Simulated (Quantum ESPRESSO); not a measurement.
Run report: Ta₃W₄, workfunction calculation (part 1 of 3)

- system: Ta₃W₄ (slab, 7 atoms in the cell)
- method: Kohn-Sham DFT of a periodic cell, PBE, PseudoDojo 0.4.1 SR PBE standard, no spin polarisation (Quantum ESPRESSO 7.5)

The structure derives from a Materials Project entry.

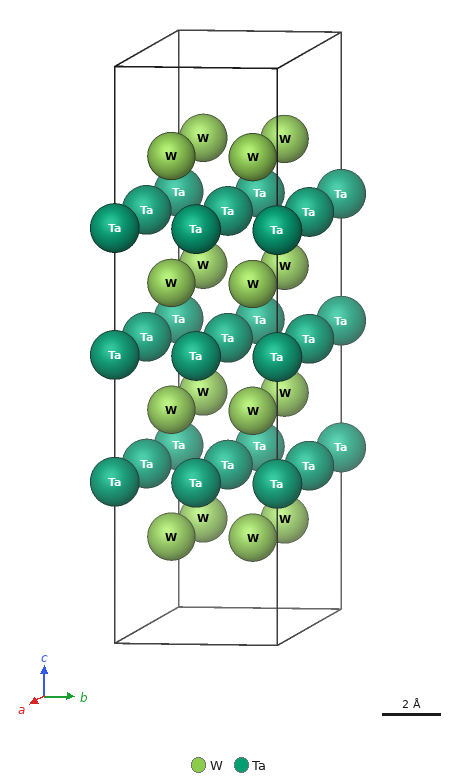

*The structure as given in the input (spheres-only view of the 2 × 2 repeat of the cell, with the vacuum cut short, seen slightly off an axis). An atom can appear more than once, as a periodic image.*

Input file:
```
&CONTROL
  calculation = 'scf'
  prefix = 'pwscf'
  outdir = './tmp'
  pseudo_dir = './pseudo'
  tprnfor = .true.
  disk_io = 'low'
/
&SYSTEM
  ibrav = 0
  celldm(1) = 8
  nat = 7
  ntyp = 2
  ecutwfc = 30
  nbnd = 61
  occupations = 'smearing'
  smearing = 'fd'
  degauss = 0.00367493
/
&ELECTRONS
  conv_thr = 7d-09
  electron_maxstep = 150
  mixing_beta = 0.3
  mixing_mode = 'local-TF'
/
ATOMIC_SPECIES
W    183.8400 W.upf
Ta   180.9479 Ta.upf
CELL_PARAMETERS alat
  0.6650964523937   0.0000000000000   0.0000000000000
 -0.2279373838220   0.6248182456067   0.0000000000000
  0.0000000000000   0.0000000000000   6.7473132443802
ATOMIC_POSITIONS crystal
W      0.5000000000    0.5000000000    0.2625664732
Ta     0.0000000000    0.0000000000    0.3417109821
W      0.5000000000    0.5000000000    0.4208554911
Ta     0.0000000000    0.0000000000    0.5000000000
W      0.5000000000    0.5000000000    0.5791445089
Ta     0.0000000000    0.0000000000    0.6582890179
W      0.5000000000    0.5000000000    0.7374335268
K_POINTS automatic
8 8 1 0 0 0
```

File pp_density.in:
```
&INPUTPP
  prefix = 'pwscf'
  outdir = './tmp'
  filplot = 'density.dat'
  plot_num = 0
/
&PLOT
  nfile = 1
  filepp(1) = 'density.dat'
  iflag = 3
  output_format = 6
  fileout = 'density.cube'
/
```

File pp_potential.in:
```
&INPUTPP
  prefix = 'pwscf'
  outdir = './tmp'
  filplot = 'potential.dat'
  plot_num = 11
/
&PLOT
  nfile = 1
  filepp(1) = 'potential.dat'
  iflag = 3
  output_format = 6
  fileout = 'potential.cube'
/
```

File pp_elf.in:
```
&INPUTPP
  prefix = 'pwscf'
  outdir = './tmp'
  filplot = 'elf.dat'
  plot_num = 8
/
&PLOT
  nfile = 1
  filepp(1) = 'elf.dat'
  iflag = 3
  output_format = 6
  fileout = 'elf.cube'
/
```

Launch command:
```bash
OMP_NUM_THREADS=1 mpirun -n 2 pw.x -nk 2 -in pw.in > pw.out
OMP_NUM_THREADS=1 mpirun -n 1 pp.x -in pp_density.in > pp_density.out
OMP_NUM_THREADS=1 mpirun -n 1 pp.x -in pp_potential.in > pp_potential.out
OMP_NUM_THREADS=1 mpirun -n 1 pp.x -in pp_elf.in > pp_elf.out
```

Output:
```
This program is part of the open-source Quantum ESPRESSO suite
     for quantum simulation of materials; please cite
         "P. Giannozzi et al., J. Phys.:Condens. Matter 21 395502 (2009);
         "P. Giannozzi et al., J. Phys.:Condens. Matter 29 465901 (2017);
         "P. Giannozzi et al., J. Chem. Phys. 152 154105 (2020);
          URL
     in publications or presentations arising from this work. More details at

     Message from routine setup:
     using ibrav=0 with symmetry is DISCOURAGED, use correct ibrav instead

     K-points division:     npool     =       2
     Subspace diagonalization in iterative solution of the eigenvalue problem:
     a serial algorithm will be used

     G-vector sticks info
     --------------------
     sticks:   dense  smooth     PW     G-vecs:    dense   smooth      PW
     Sum         261     261     91                31945    31945    6733

     Using Slab Decomposition

     bravais-lattice index     =            0
     lattice parameter (alat)  =       8.0000  a.u.
     unit-cell volume          =    1435.6189 (a.u.)^3
     number of atoms/cell      =            7
     number of atomic types    =            2
     number of electrons       =        95.00
     number of Kohn-Sham states=           61
     kinetic-energy cutoff     =      30.0000  Ry
     charge density cutoff     =     120.0000  Ry
     scf convergence threshold =      7.0E-09
     mixing beta               =       0.3000
     number of iterations used =            8  local-TF  mixing
     Exchange-correlation= PBE
                           (   1   4   3   4   0   0   0)

     celldm(1)=   8.000000  celldm(2)=   0.000000  celldm(3)=   0.000000
     celldm(4)=   0.000000  celldm(5)=   0.000000  celldm(6)=   0.000000

     crystal axes: (cart. coord. in units of alat)
               a(1) = (   0.665096   0.000000   0.000000 )
               a(2) = (  -0.227937   0.624818   0.000000 )
               a(3) = (   0.000000   0.000000   6.747313 )

     reciprocal axes: (cart. coord. in units 2 pi/alat)
               b(1) = (  1.503541  0.548501 -0.000000 )
               b(2) = (  0.000000  1.600465  0.000000 )
               b(3) = (  0.000000 -0.000000  0.148207 )

     PseudoPot. # 1 for W  read from file:
     W.upf
     Pseudo is Norm-conserving + core correction, Zval = 14.0
     Generated using ONCVPSP code by D. R. Hamann
     Using radial grid of 1396 points,  8 beta functions with:
                l(1) =   0
                l(2) =   0
                l(3) =   1
                l(4) =   1
                l(5) =   2
                l(6) =   2
                l(7) =   3
                l(8) =   3

     PseudoPot. # 2 for Ta read from file:
     Ta.upf
     Pseudo is Norm-conserving + core correction, Zval = 13.0
     Generated using ONCVPSP code by D. R. Hamann
     Using radial grid of 1450 points,  8 beta functions with:
                l(1) =   0
                l(2) =   0
                l(3) =   1
                l(4) =   1
                l(5) =   2
                l(6) =   2
                l(7) =   3
                l(8) =   3

     atomic species   valence    mass     pseudopotential
     W                14.00   183.84000     W ( 1.00)
     Ta               13.00   180.94790     Ta( 1.00)

      4 Sym. Ops., with inversion, found

   Cartesian axes

     site n.     atom                  positions (alat units)
         1        W      tau(   1) = (   0.2185795   0.3124091   1.7716182  )
         2        Ta     tau(   2) = (   0.0000000   0.0000000   2.3056310  )
         3        W      tau(   3) = (   0.2185795   0.3124091   2.8396438  )
         4        Ta     tau(   4) = (   0.0000000   0.0000000   3.3736566  )
         5        W      tau(   5) = (   0.2185795   0.3124091   3.9076694  )
         6        Ta     tau(   6) = (   0.0000000   0.0000000   4.4416822  )
         7        W      tau(   7) = (   0.2185795   0.3124091   4.9756950  )

     number of k points=    34  Fermi-Dirac smearing, width (Ry)=  0.0037
                       cart. coord. in units 2pi/alat
        k(    1) = (   0.0000000   0.0000000   0.0000000), wk =   0.0312500
        k(    2) = (   0.0000000   0.2000582   0.0000000), wk =   0.0625000
        k(    3) = (   0.0000000   0.4001164   0.0000000), wk =   0.0625000
        k(    4) = (   0.0000000   0.6001745   0.0000000), wk =   0.0625000
        k(    5) = (   0.0000000  -0.8002327   0.0000000), wk =   0.0312500
        k(    6) = (   0.1879427   0.0685626   0.0000000), wk =   0.0625000
        k(    7) = (   0.1879427   0.2686208   0.0000000), wk =   0.0625000
        k(    8) = (   0.1879427   0.4686790   0.0000000), wk =   0.0625000
        k(    9) = (   0.1879427   0.6687371   0.0000000), wk =   0.0625000
        k(   10) = (   0.1879427  -0.7316701   0.0000000), wk =   0.0625000
        k(   11) = (   0.1879427  -0.5316119   0.0000000), wk =   0.0625000
        k(   12) = (   0.1879427  -0.3315538   0.0000000), wk =   0.0625000
        k(   13) = (   0.1879427  -0.1314956   0.0000000), wk =   0.0625000
        k(   14) = (   0.3758853   0.1371252   0.0000000), wk =   0.0625000
        k(   15) = (   0.3758853   0.3371834   0.0000000), wk =   0.0625000
        k(   16) = (   0.3758853   0.5372415   0.0000000), wk =   0.0625000
        k(   17) = (   0.3758853   0.7372997   0.0000000), wk =   0.0625000
        k(   18) = (   0.3758853  -0.6631075   0.0000000), wk =   0.0625000
        k(   19) = (   0.3758853  -0.4630493   0.0000000), wk =   0.0625000
        k(   20) = (   0.3758853  -0.2629912   0.0000000), wk =   0.0625000
        k(   21) = (   0.3758853  -0.0629330   0.0000000), wk =   0.0625000
        k(   22) = (   0.5638280   0.2056878   0.0000000), wk =   0.0625000
        k(   23) = (   0.5638280   0.4057460   0.0000000), wk =   0.0625000
        k(   24) = (   0.5638280   0.6058041   0.0000000), wk =   0.0625000
        k(   25) = (   0.5638280   0.8058623   0.0000000), wk =   0.0625000
        k(   26) = (   0.5638280  -0.5945449   0.0000000), wk =   0.0625000
        k(   27) = (   0.5638280  -0.3944868   0.0000000), wk =   0.0625000
        k(   28) = (   0.5638280  -0.1944286   0.0000000), wk =   0.0625000
        k(   29) = (   0.5638280   0.0056296   0.0000000), wk =   0.0625000
        k(   30) = (  -0.7517707  -0.2742504   0.0000000), wk =   0.0312500
        k(   31) = (  -0.7517707  -0.0741922   0.0000000), wk =   0.0625000
        k(   32) = (  -0.7517707   0.1258660   0.0000000), wk =   0.0625000
        k(   33) = (  -0.7517707   0.3259242   0.0000000), wk =   0.0625000
        k(   34) = (  -0.7517707  -1.0744831   0.0000000), wk =   0.0312500

     Dense  grid:    31945 G-vectors     FFT dimensions: (  20,  20, 192)

     Initial potential from superposition of free atoms

     starting charge      94.9952, renormalised to      95.0000

     negative rho (up, down):  1.214E-03 0.000E+00
     Starting wfcs are   70 randomized atomic wfcs

     Self-consistent Calculation

     iteration #  1     ecut=    30.00 Ry     beta= 0.30
     Davidson diagonalization with overlap
     ethr =  1.00E-02,  avg # of iterations =  2.9

     negative rho (up, down):  4.561E-05 0.000E+00

     total energy              =    -996.32772933 Ry
     estimated scf accuracy    <       6.19234411 Ry

     iteration #  2     ecut=    30.00 Ry     beta= 0.30
     Davidson diagonalization with overlap
     ethr =  6.52E-03,  avg # of iterations =  1.0

     total energy              =    -996.20232151 Ry
     estimated scf accuracy    <       2.42002914 Ry

     iteration #  3     ecut=    30.00 Ry     beta= 0.30
     Davidson diagonalization with overlap
     ethr =  2.55E-03,  avg # of iterations =  1.1

     total energy              =    -996.24566158 Ry
     estimated scf accuracy    <       0.10322261 Ry

     iteration #  4     ecut=    30.00 Ry     beta= 0.30
     Davidson diagonalization with overlap
     ethr =  1.09E-04,  avg # of iterations =  6.0

     total energy              =    -996.24089085 Ry
     estimated scf accuracy    <       0.08179555 Ry

     iteration #  5     ecut=    30.00 Ry     beta= 0.30
     Davidson diagonalization with overlap
     ethr =  8.61E-05,  avg # of iterations =  2.0

     total energy              =    -996.24702991 Ry
     estimated scf accuracy    <       0.01545467 Ry

     iteration #  6     ecut=    30.00 Ry     beta= 0.30
     Davidson diagonalization with overlap
     ethr =  1.63E-05,  avg # of iterations =  4.2

     total energy              =    -996.24347615 Ry
     estimated scf accuracy    <       0.01061169 Ry

     iteration #  7     ecut=    30.00 Ry     beta= 0.30
     Davidson diagonalization with overlap
     ethr =  1.12E-05,  avg # of iterations =  2.3

     total energy              =    -996.24375117 Ry
     estimated scf accuracy    <       0.02277634 Ry

     iteration #  8     ecut=    30.00 Ry     beta= 0.30
     Davidson diagonalization with overlap
     ethr =  1.12E-05,  avg # of iterations =  1.2

     total energy              =    -996.24312321 Ry
     estimated scf accuracy    <       0.00968064 Ry

     iteration #  9     ecut=    30.00 Ry     beta= 0.30
     Davidson diagonalization with overlap
     ethr =  1.02E-05,  avg # of iterations =  1.5

     negative rho (up, down):  6.601E-03 0.000E+00

     total energy              =    -996.24297987 Ry
     estimated scf accuracy    <       0.00206908 Ry

     iteration # 10     ecut=    30.00 Ry     beta= 0.30
     Davidson diagonalization with overlap
     c_bands:  2 eigenvalues not converged
     ethr =  2.18E-06,  avg # of iterations =  7.5

     negative rho (up, down):  5.064E-03 0.000E+00

     total energy              =    -996.24320531 Ry
     estimated scf accuracy    <       0.00124128 Ry

     iteration # 11     ecut=    30.00 Ry     beta= 0.30
     Davidson diagonalization with overlap
     ethr =  1.31E-06,  avg # of iterations =  1.5

     negative rho (up, down):  1.364E-03 0.000E+00

     total energy              =    -996.24315889 Ry
     estimated scf accuracy    <       0.00060743 Ry

     iteration # 12     ecut=    30.00 Ry     beta= 0.30
     Davidson diagonalization with overlap
     ethr =  6.39E-07,  avg # of iterations =  1.7

     negative rho (up, down):  9.669E-04 0.000E+00

     total energy              =    -996.24322201 Ry
     estimated scf accuracy    <       0.00007623 Ry

     iteration # 13     ecut=    30.00 Ry     beta= 0.30
     Davidson diagonalization with overlap
     ethr =  8.02E-08,  avg # of iterations =  2.3

     negative rho (up, down):  1.300E-05 0.000E+00

     total energy              =    -996.24322564 Ry
     estimated scf accuracy    <       0.00006883 Ry

     iteration # 14     ecut=    30.00 Ry     beta= 0.30
     Davidson diagonalization with overlap
     ethr =  7.25E-08,  avg # of iterations =  2.1

     negative rho (up, down):  2.920E-05 0.000E+00

     total energy              =    -996.24323596 Ry
     estimated scf accuracy    <       0.00001101 Ry

     iteration # 15     ecut=    30.00 Ry     beta= 0.30
     Davidson diagonalization with overlap
     ethr =  1.16E-08,  avg # of iterations =  2.2

     total energy              =    -996.24324118 Ry
     estimated scf accuracy    <       0.00000044 Ry

     iteration # 16     ecut=    30.00 Ry     beta= 0.30
     Davidson diagonalization with overlap
     ethr =  4.59E-10,  avg # of iterations =  4.8

     total energy              =    -996.24324129 Ry
     estimated scf accuracy    <       0.00000037 Ry

     iteration # 17     ecut=    30.00 Ry     beta= 0.30
     Davidson diagonalization with overlap
     ethr =  3.87E-10,  avg # of iterations =  1.9

     total energy              =    -996.24324140 Ry
     estimated scf accuracy    <       0.00000002 Ry

     iteration # 18     ecut=    30.00 Ry     beta= 0.30
     Davidson diagonalization with overlap
     ethr =  2.31E-11,  avg # of iterations =  4.4

     End of self-consistent calculation

          k = 0.0000 0.0000 0.0000 (  4025 PWs)   bands (ev):

   -64.3193 -64.3092 -64.0659 -64.0621 -57.9683 -57.9620 -57.8228 -28.8014
   -28.8005 -28.5396 -28.5023 -28.3436 -28.3408 -28.1713 -28.1663 -28.1497
   -28.1471 -28.0047 -27.9971 -24.5895 -24.5706 -24.4226 -24.1543 -24.1541
   -24.0252 -23.9721 -23.9701 -23.8224   0.9895   1.5246   2.3691   3.1331
     3.9507   4.1766   4.1929   6.8958   7.0784   7.3760   7.5246   8.1475
     8.2863   8.6524   8.8323   8.9808   9.0772   9.1225   9.1426   9.3086
     9.3199   9.6734   9.8953  10.5583  10.5669  11.1393  11.2263  11.2697
    11.5720  11.8277  11.9452  12.0018  12.0547

          k = 0.0000 0.2001 0.0000 (  4030 PWs)   bands (ev):

   -64.3085 -64.3072 -64.0589 -64.0563 -57.9566 -57.9529 -57.8125 -28.7874
   -28.7867 -28.5215 -28.4910 -28.4130 -28.4116 -28.2465 -28.2433 -28.1959
   -28.1949 -28.0477 -28.0453 -24.5665 -24.5559 -24.4145 -24.2557 -24.2540
   -24.1245 -24.0296 -24.0293 -23.8832   1.5053   2.0142   2.8388   3.5921
     4.4381   4.6890   4.6992   6.9779   7.1337   7.4180   7.5575   7.8898
     8.0245   8.4636   8.4922   8.6062   8.6642   8.9002   8.9055   9.1398
     9.3982   9.6253   9.8000  10.2102  10.9335  11.0003  11.0980  11.5357
    11.5807  11.7469  11.8950  11.9419  11.9725

          k = 0.0000 0.4001 0.0000 (  4002 PWs)   bands (ev):

   -64.2778 -64.2758 -64.0263 -64.0263 -57.9227 -57.9217 -57.7799 -28.7528
   -28.7524 -28.6333 -28.6323 -28.4883 -28.4783 -28.4682 -28.4578 -28.2419
   -28.2407 -28.0880 -28.0863 -24.5820 -24.5794 -24.5243 -24.5189 -24.4379
   -24.3812 -24.0731 -24.0723 -23.9313   2.8517   3.2060   3.8298   4.4240
     5.2045   5.6234   5.7504   7.0800   7.1215   7.3570   7.4028   7.7435
     7.8191   7.9502   7.9610   8.0521   8.1626   8.2275   8.2752   8.5580
     8.6367  10.5725  10.6154  11.3156  11.3453  11.4201  11.4517  11.5181
    11.6965  11.8073  11.8145  12.3107  12.7216

          k = 0.0000 0.6002 0.0000 (  3953 PWs)   bands (ev):

   -64.2389 -64.2374 -63.9880 -63.9856 -57.8885 -57.8829 -57.7433 -28.8668
   -28.8652 -28.7313 -28.7205 -28.7143 -28.7112 -28.4341 -28.4219 -28.2602
   -28.2594 -28.1070 -28.1018 -24.9091 -24.9056 -24.7683 -24.4830 -24.4789
   -24.3444 -24.0927 -24.0913 -23.9520   4.1747   4.2619   4.3939   4.6157
     5.0589   5.4865   5.8446   6.9051   7.0682   7.2655   7.2956   7.3105
     7.3816   7.4867   7.9173   8.1870   8.4918   8.8018   9.1632   9.3293
     9.3956  11.3256  11.5211  11.6197  11.6747  11.8075  11.9893  12.1936
    12.3041  12.4500  12.5781  13.2527  13.4423

          k = 0.0000-0.8002 0.0000 (  3988 PWs)   bands (ev):

   -64.2466 -64.2458 -63.9984 -63.9905 -57.8867 -57.8796 -57.7407 -28.9743
   -28.9737 -28.8417 -28.8229 -28.7052 -28.7045 -28.4239 -28.4029 -28.2685
   -28.2681 -28.1168 -28.1087 -25.0479 -25.0430 -24.9049 -24.4722 -24.4646
   -24.3273 -24.1004 -24.0994 -23.9602   4.2477   4.3504   4.6579   4.7314
     5.2431   5.3565   5.4247   6.7310   6.9136   7.0020   7.1121   7.2095
     7.2198   7.2612   8.0800   8.5707   8.9222   9.3875  10.0793  10.3072
    10.6410  11.4066  11.5699  11.8182  12.0082  12.1323  12.3029  12.3257
    12.3315  12.4283  12.6579  13.2118  13.8025

          k = 0.1879 0.0686 0.0000 (  4030 PWs)   bands (ev):

   -64.3085 -64.3072 -64.0589 -64.0563 -57.9566 -57.9529 -57.8125 -28.7874
   -28.7867 -28.5215 -28.4910 -28.4130 -28.4116 -28.2465 -28.2433 -28.1959
   -28.1949 -28.0477 -28.0453 -24.5665 -24.5559 -24.4145 -24.2557 -24.2540
   -24.1245 -24.0296 -24.0293 -23.8832   1.5053   2.0142   2.8388   3.5921
     4.4381   4.6890   4.6992   6.9779   7.1337   7.4180   7.5575   7.8898
     8.0245   8.4636   8.4922   8.6062   8.6642   8.9002   8.9055   9.1398
     9.3982   9.6253   9.8000  10.2102  10.9335  11.0003  11.0980  11.5357
    11.5807  11.7469  11.8950  11.9419  11.9725

          k = 0.1879 0.2686 0.0000 (  4017 PWs)   bands (ev):

   -64.2945 -64.2941 -64.0500 -64.0373 -57.9413 -57.9380 -57.7972 -28.7666
   -28.7658 -28.5007 -28.4938 -28.4808 -28.4701 -28.3298 -28.3202 -28.2692
   -28.2679 -28.1248 -28.1216 -24.5382 -24.5382 -24.4108 -24.3546 -24.3426
   -24.2224 -24.1381 -24.1377 -23.9896   2.3315   2.7836   3.5514   4.3234
     5.2681   5.5616   5.5751   6.7687   6.8820   7.1366   7.2254   7.4075
     7.4905   7.9437   8.0082   8.0575   8.5167   8.5561   8.5737   8.9875
     9.0423   9.6272  10.1502  10.6737  11.0496  11.1334  11.6399  11.7571
    11.8595  11.8735  12.0073  12.3675  12.6373

          k = 0.1879 0.4687 0.0000 (  3997 PWs)   bands (ev):

   -64.2710 -64.2678 -64.0205 -64.0164 -57.9116 -57.9093 -57.7681 -28.7352
   -28.7333 -28.6698 -28.6686 -28.5251 -28.5104 -28.4472 -28.4422 -28.3553
   -28.3531 -28.2072 -28.2043 -24.6216 -24.6204 -24.5113 -24.5002 -24.4740
   -24.3641 -24.2363 -24.2360 -24.0932   3.7947   4.0321   4.5243   5.0691
     5.8026   6.2377   6.3380   6.9554   7.0715   7.2618   7.2904   7.6081
     7.6926   7.7435   7.7943   8.0025   8.0472   8.2256   8.2432   8.4551
     8.7023   9.9167  10.3537  10.9532  11.0085  11.4280  11.9390  12.0652
    12.3744  12.4637  12.4910  12.8242  13.0873

          k = 0.1879 0.6687 0.0000 (  3970 PWs)   bands (ev):

   -64.2448 -64.2355 -63.9925 -63.9849 -57.8804 -57.8797 -57.7376 -28.8745
   -28.8737 -28.7367 -28.7242 -28.7055 -28.7020 -28.4217 -28.4031 -28.3734
   -28.3696 -28.2225 -28.2169 -24.9156 -24.9125 -24.7739 -24.4698 -24.4658
   -24.3266 -24.2453 -24.2451 -24.1052   4.6904   4.7657   4.9861   5.0784
     5.4948   5.8595   6.1784   6.7887   6.8627   7.0716   7.2400   7.2774
     7.6553   7.8408   8.1990   8.2911   8.4721   8.9378   8.9930   9.3806
     9.5496  10.3190  10.4791  11.1410  11.7448  12.2405  12.3992  12.6317
    12.7749  12.7965  12.8428  13.3614  13.4996
```

Cost: the Quantum ESPRESSO run behind this took 1.8 min on 2 MPI ranks of AMD EPYC 7R43 (Zen 3). The host was shared, so the time is rough.
